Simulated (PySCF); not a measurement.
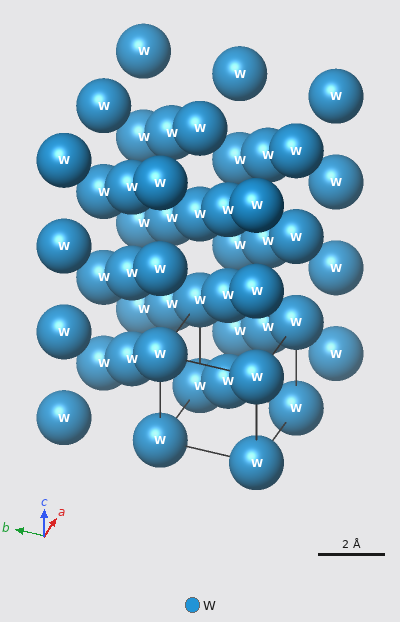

**Figure 1.** The input geometry (spheres-only view of the cell 2 times as large as that of the calculation, set on its symmetry axes, repeated 2 × 2 × 3, seen at an oblique angle).

# W: converge calculation

The run: converge calculation of W (Im-3m, 1 atom in the cell). Method and program: Kohn-Sham DFT of a periodic cell in Gaussian orbitals, PBE, SZV-MOLOPT-SR/GTH-PBE, no spin polarisation (PySCF 2.14.0).

The structure derives from an entry of the Crystallography Open Database. It belongs to a series of runs on one base structure; here: basis = SZV-MOLOPT-SR/GTH-PBE.

**Input**
```python
import json
import numpy as np
from pyscf.pbc import gto, scf, dft, df

cell = gto.Cell()
cell.basis = 'SZV-MOLOPT-SR-GTH-q14'
cell.pseudo = 'GTH-PBE-q14'
cell.fromfile('POSCAR', format='poscar')
cell.ke_cutoff = 93  # hartree
cell.exp_to_discard = 0.02
cell.precision = 1e-08
cell.space_group_symmetry = True
cell.symmorphic = False
cell.max_memory = 2940  # MB
cell.verbose = 4
cell.build()

res = {}
kpts = cell.make_kpts([5, 5, 5], space_group_symmetry=True, time_reversal_symmetry=True)
cell.space_group_symmetry = False  # the mesh holds the operations; no search on the supercells of the integral code
mf = dft.KRKS(cell, kpts, xc='pbe')
mf = mf.multigrid_numint()
mf = mf.smearing(sigma=0.00183747, method='fermi')  # hartree
mf.conv_tol = 1e-07
mf.max_cycle = 60

mf.kernel()
res.update(converged=bool(mf.converged), e_tot=mf.e_tot, nelec=cell.nelectron, nao=cell.nao, mesh=list(map(int, cell.mesh)), a=cell.lattice_vectors().tolist(), coords=cell.atom_coords().tolist(),
           mo_energy=[np.real(x).tolist() for x in mf.mo_energy], mo_occ=[np.real(x).tolist() for x in mf.mo_occ])
res.update(e_free=mf.e_free, e_zero=mf.e_zero)
res.update(kpts=kpts.kpts_scaled_ibz.tolist(), weights=kpts.weights_ibz.tolist())
res['parts'] = {k: float(np.real(v)) for k, v in mf.scf_summary.items() if np.isscalar(v)}
json.dump(res, open('results.json', 'w'))
if not mf.converged:
    raise SystemExit('SCF not converged')

print('levels (eV)')
for i, kp in enumerate(res['kpts'][:40]):
    print('k %7.4f %7.4f %7.4f  ' % tuple(kp), ' '.join('%.3f' % (x * 27.211386) for x in res['mo_energy'][i][:12]))

mf = mf.to_khf()  # unfold to the whole mesh
kpts = mf.kpts
# Mulliken populations
dm, s = np.asarray(mf.make_rdm1()), np.asarray(mf.get_ovlp())
sites = cell.aoslice_by_atom()[:, 2:]
tot = np.einsum('kij,kji->i', dm, s).real / len(kpts)
res['mulliken'] = [cell.atom_charge(i) - tot[a0:a1].sum() for i, (a0, a1) in enumerate(sites)]
print('Mulliken charges', np.round(res['mulliken'], 5))
res['meta_lowdin'] = mf.mulliken_meta()[1].tolist()
res['done'] = True
json.dump(res, open('results.json', 'w'))
```

**File POSCAR**
```
W
1.0
   -1.5823450000      1.5823450000      1.5823450000
    1.5823450000     -1.5823450000      1.5823450000
    1.5823450000      1.5823450000     -1.5823450000
W
1
Direct
    0.0000000000      0.0000000000      0.0000000000
```

Hardware: 2 threads of Intel Xeon @ 2.50GHz (Skylake/Cascade Lake), 189 GiB of memory available, shared host.

Launched with:
```bash
OMP_NUM_THREADS=2 python -u run.py > log
```

**What the program printed**
```
Discarded 0 diffused primitive functions, 0 contracted functions
time reversal: False
k-points in IBZ                         weights
  0:  0.000000,  0.000000,  0.000000    1/125
  1:  0.600000,  0.400000, -0.000000    12/125
  2:  0.600000,  0.600000,  0.400000    6/125
  3:  0.800000,  0.200000,  0.000000    12/125
  4:  0.800000,  0.400000,  0.400000    8/125
  5:  0.800000,  0.600000,  0.400000    24/125
  6:  0.800000,  0.600000,  0.600000    24/125
  7:  0.800000,  0.800000,  0.200000    6/125
  8:  0.800000,  0.800000,  0.400000    24/125
  9:  0.800000,  0.800000,  0.800000    8/125

******** <class 'pyscf.pbc.scf.smearing.SmearingKsymAdaptedKRKS'> ********
method = SmearingKsymAdaptedKRKS
initial guess = minao
damping factor = 0
level_shift factor = 0
DIIS = <class 'pyscf.scf.diis.CDIIS'>
diis_start_cycle = 1
diis_space = 8
diis_damp = 0
SCF conv_tol = 1e-07
SCF conv_tol_grad = None
SCF max_cycles = 60
direct_scf = True
direct_scf_tol = 1e-13

******** PBC SCF flags ********
N kpts (BZ) = 125
N kpts (IBZ) = 10
Exchange divergence treatment (exxdiv) = ewald
    madelung (= occupied orbital energy shift) = 0.12170540600803
    Total energy shift due to Ewald probe charge = -1/2 * Nelec*madelung = -0.851937842056
DF object = <pyscf.pbc.df.fft.FFTDF object>
XC functionals = pbe
small_rho_cutoff = 0
Uniform grid, mesh = [25 25 25]
Set gradient conv threshold to 0.000316228
nelec by numeric integration = 14.000000001293666
init E= -67.8552802748532
    sigma = 0.00183747  Optimized mu = 0.942278348897  entropy = 0.340364368387
nelec by numeric integration = 14.000000000000046
    Total E(T) = -68.1608143171529  Free energy = -68.1614397264688  E0 = -68.1611270218108
cycle= 1 E= -68.1608143171529  delta_E= -0.306  |g|= 0.107  |ddm|= 8.43
    sigma = 0.00183747  Optimized mu = 0.891293945976  entropy = 0.312223218014
nelec by numeric integration = 14.000000000000046
    Total E(T) = -68.161864340618  Free energy = -68.1624380414144  E0 = -68.1621511910162
cycle= 2 E= -68.161864340618  delta_E= -0.00105  |g|= 0.00561  |ddm|= 0.888
    sigma = 0.00183747  Optimized mu = 0.893516332028  entropy = 0.314773958945
nelec by numeric integration = 14.00000000000005
    Total E(T) = -68.1618625946359  Free energy = -68.1624409823423  E0 = -68.1621517884891
cycle= 3 E= -68.1618625946359  delta_E= 1.75e-06  |g|= 1.87e-06  |ddm|= 0.0439
    sigma = 0.00183747  Optimized mu = 0.893515939533  entropy = 0.314771667112
nelec by numeric integration = 14.000000000000043
    Total E(T) = -68.1618625988476  Free energy = -68.1624409823428  E0 = -68.1621517905952
cycle= 4 E= -68.1618625988476  delta_E= -4.21e-09  |g|= 2.61e-08  |ddm|= 2.68e-05
    sigma = 0.00183747  Optimized mu = 0.893515930829  entropy = 0.314771678043
```

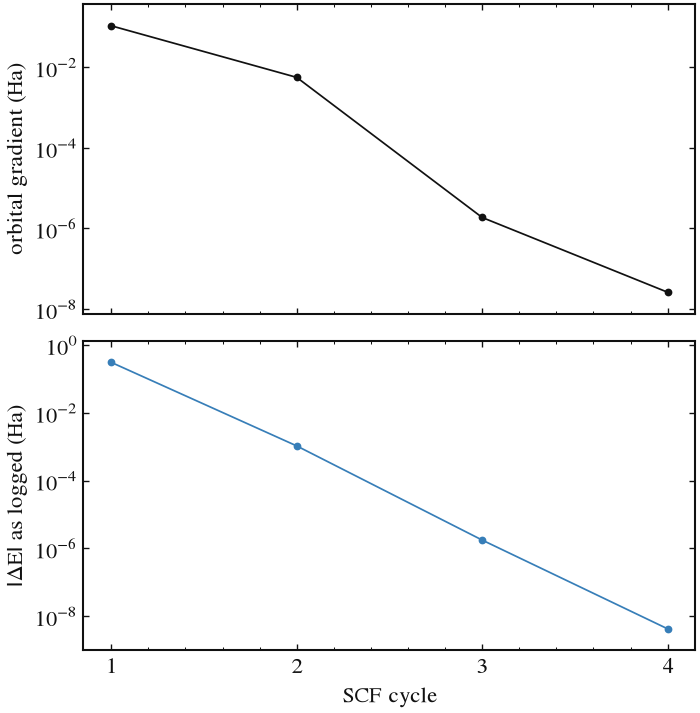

**Figure 2.** Convergence of the self-consistent field: orbital gradient and size of the energy change against the SCF cycle. The residual falls at every step.

```
nelec by numeric integration = 14.000000000000048
    Total E(T) = -68.1618625988276  Free energy = -68.1624409823428  E0 = -68.1621517905852
Extra cycle  E= -68.1618625988276  delta_E= 2.01e-11  |g|= 1.2e-09  |ddm|= 1.77e-07
converged SCF energy = -68.1618625988276
levels (eV)
k  0.0000  0.0000  0.0000   -49.105 -13.495 -13.495 -13.495 13.452 22.361 22.361 22.361 26.021 26.021
k  0.6000  0.4000 -0.0000   -48.969 -14.739 -13.894 -13.501 16.769 20.032 25.111 26.830 27.289 29.091
k  0.6000  0.6000  0.4000   -48.866 -14.451 -14.345 -14.345 17.805 18.057 27.236 27.236 28.295 36.649
k  0.8000  0.2000  0.0000   -49.053 -14.014 -13.654 -13.497 15.075 21.372 22.003 24.375 25.346 26.252
k  0.8000  0.4000  0.4000   -48.896 -14.482 -14.482 -13.926 19.317 19.317 21.477 27.687 27.687 36.690
k  0.8000  0.6000  0.4000   -48.930 -14.626 -14.076 -13.860 18.224 20.649 22.137 24.402 28.642 30.470
k  0.8000  0.6000  0.6000   -48.944 -14.677 -14.140 -13.636 18.074 20.244 23.969 25.877 27.871 34.944
k  0.8000  0.8000  0.2000   -49.006 -14.093 -13.823 -13.823 16.536 22.105 22.748 22.748 24.246 27.292
k  0.8000  0.8000  0.4000   -48.984 -14.514 -13.880 -13.606 17.357 20.607 21.146 25.249 26.898 29.056
k  0.8000  0.8000  0.8000   -48.952 -14.531 -13.972 -13.972 20.264 20.264 20.693 26.934 26.934 33.494
Mulliken charges [0.]
 ** Mulliken pop on meta-lowdin orthogonal AOs **
 ** Mulliken pop  **
pop of  0 W 5s            1.99745
pop of  0 W 6s            0.90236
pop of  0 W 5px           1.99968
pop of  0 W 5py           1.99968
pop of  0 W 5pz           1.99968
pop of  0 W 5dxy          1.12685
pop of  0 W 5dyz          1.12685
pop of  0 W 5dz^2         0.86030
pop of  0 W 5dxz          1.12685
pop of  0 W 5dx2-y2       0.86030
 ** Mulliken atomic charges  **
charge of    0W =      0.00000
```

**Results in brief**

```tsv
quantity	value
outcome	converged
space group (tolerance 0.01 Å)	Im-3m (229)
electrons treated	14
free energy	−1854.7945 eV
total energy	−1854.7788 eV
Fermi energy of the self-consistent step	24.314 eV
gap on the k-point mesh	none (metallic)
wall time	64 s (CPU time 1.7 min)
peak memory	0.44 GiB
```

**Notes**

Settings chosen away from the usual ones: basis = SZV-MOLOPT-SR/GTH-PBE. The settings depart from the standard set-up of this series, which can bear on the numbers. Points of doubt noted for this run: coarse mesh. Spin–orbit coupling is left out, which matters for W.
